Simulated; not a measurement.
# TiAsS3: the cost of one run

Method: DFT PBE, scalar-relativistic, plane waves, PAW, unless a step names another level.

14 further runs of the same task are left out: 5 that didn't finish, 9 set aside as unsound or not needed.

## Step 1: The formula and the candidates

Pauling electronegativities: Ti 1.54, As 2.18, S 2.58 (spread 1.04). The formula balances with common oxidation states: As +3, Ti +3, S -2. Tabulated atomic sizes suggest about 21 Å³/atom. 20 candidates were drawn, by swapping species into database cells of other compounds, at random by space group and Wyckoff sites, or by hand, as the table says:

```
name                                     made from  space group no.               Wyckoff sites  atoms (primitive cell)  V (Å³/atom)
 c01              built by hand: CrSiTe3 (CrGeTe3)              148         Ti 6c; As 6c; S 18f                      10         20.8
 c02                       database cell of NdBPt3               99      Ti 1a; As 1b; S 2c, 1b                       5         21.2
 c03                       database cell of NdBPt3               99      Ti 1b; As 1a; S 1b, 2c                       5         20.7
 c04                       database cell of TmBRh3              221          Ti 1a; As 1b; S 3c                       5         21.2
 c05                       database cell of LaCuO3              123      Ti 1d; As 1a; S 1b, 2f                       5         17.8
 c06                        database cell of KInF3              225     Ti 8c; As 4b, 4a; S 24e                      10         23.0
 c07  built by hand: FePS3 (layered thiophosphate)               12      Ti 4g; As 4i; S 8j, 4i                      10         21.1
 c08                       database cell of SrTiO3              140      Ti 4c; As 4b; S 4a, 8h                      10         18.0
 c09                       database cell of BaTiO3               38      Ti 2a; As 2b; S 4e, 2a                       5         18.2
 c10                       database cell of TiPbO3               47  Ti 1h; As 1a; S 1g, 1f, 1d                       5         19.6
 c11                       database cell of ZrPbO3               38      Ti 2b; As 2a; S 4e, 2a                       5         20.8
 c12                       database cell of SrRuO3              221          Ti 1a; As 1b; S 3d                       5         19.5
 c13    built by hand: BaNiO3, polar P63mc variant              186          Ti 2a; As 2b; S 6c                      10         20.8
 c14                       database cell of Sm3TlC              221          Ti 1b; As 1a; S 3c                       5         21.8
 c15                       database cell of CdNi3C              221          Ti 1b; As 1a; S 3d                       5         18.8
 c16                       database cell of KAgCl3               99      Ti 1a; As 1b; S 2c, 1a                       5         20.6
 c17                      database cell of CsCdBr3              194          Ti 2a; As 2d; S 6h                      10         21.9
 c18                      database cell of RbTlBr3              225     Ti 4b, 4a; As 8c; S 24e                      10         25.2
 c19                built by hand: ilmenite FeTiO3              148         Ti 6c; As 6c; S 18f                      10         20.8
 c20             built by hand: LiNbO3 (polar R3c)              161         Ti 6a; As 6a; S 18b                      10         20.8
```

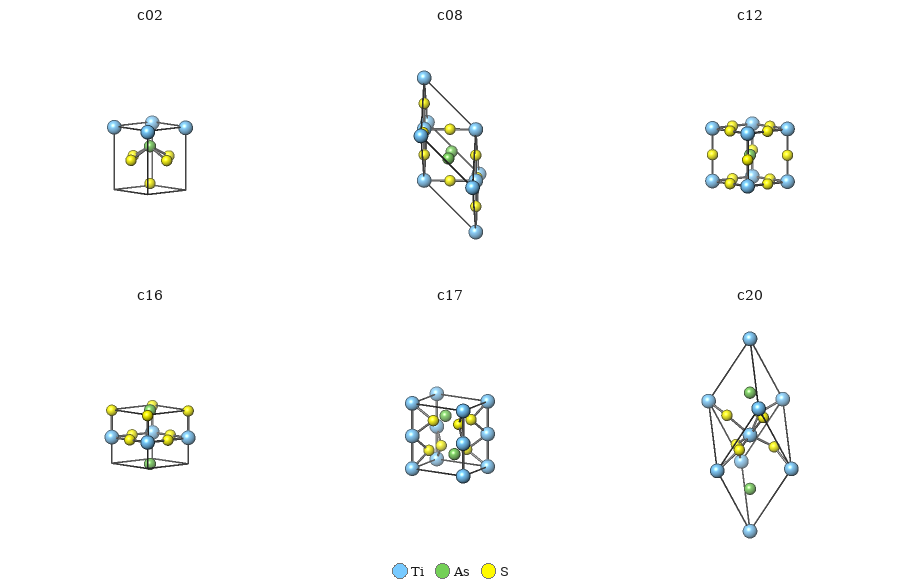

Some of the candidates, one cell each (titanium blue, arsenic green, sulfur yellow).

## Step 2: Screening run of c15

File input.yaml:

```yaml
crystal:
  lattice:
    - [4.5474799, 0.0, 0.0]
    - [0.0, 4.5474799, 0.0]
    - [0.0, 0.0, 4.5474799]
  atoms:
    - { symbol: Ti, position: [0.5, 0.5, 0.5], spin: 1.0 }
    - { symbol: As, position: [0.0, 0.0, 0.0] }
    - { symbol: S, position: [0.5, 0.0, 0.0] }
    - { symbol: S, position: [0.0, 0.5, 0.0] }
    - { symbol: S, position: [0.0, 0.0, 0.5] }
basis:
  ecutwfc: 420
kpoints:
  mp_grid: { grid: [3, 3, 3] }
hamiltonian:
  xc: pbe
scf:
  occupations: { method: gaussian, width: 0.15 }
  lower_state_search: "off"
output:
  forces: true
  stress: true
  eigenvalues: true
  populations: true
magnetization:
  spin_polarized: true
relax:
  adjacent_minimum: "off"
  f_tol: 0.08
  max_steps: 16
  cell: { stress_tol: 0.8 }
```

On the command line:

```sh
$ dft run input.yaml --threads 1 --pin off --max-ram 2560MiB --backend cpu --events-out ev --progress --plain --runs-dir out
```

Q: Estimate wall time and peak memory on 1 thread of AMD EPYC 7R43 (Zen 3), shared host.

About 9.8 s, with a peak of 0.41 GiB.
